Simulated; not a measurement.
# Real and imaginary parts of ε for KF

Carobbiite (KF), space group Fm3̄m (No. 225); a = 5.344 Å. The program computed the response with PBE, from independent transitions between the bands, on a mesh of 8 × 8 × 8 k-points, with Gaussian lines of 0.25 eV full width.

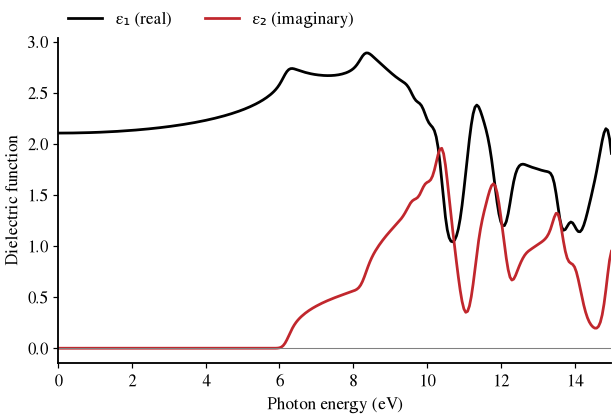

**What refractive index does the plot give for light well below the gap?** √2.11 = 1.45.

**At which photon energy is ε₂ largest?** At 10.4 eV.

Small bumps, above all near the onset, can be left over from the k-mesh. No excitons are included, and in a crystal with so wide a gap they dominate the measured onset. Local fields are left out too. Since PBE tends to underestimate gaps, a measured spectrum probably starts at higher energy, and what the run absorbs below the true gap is an error of the functional.

Run time: 2.3 s on 4 threads of Arm Neoverse V2, shared host (SCF and optical response, PBE, KF, 2 atoms, k-mesh 7×7×7, cutoff 420 eV, dense mesh 8×8×8).
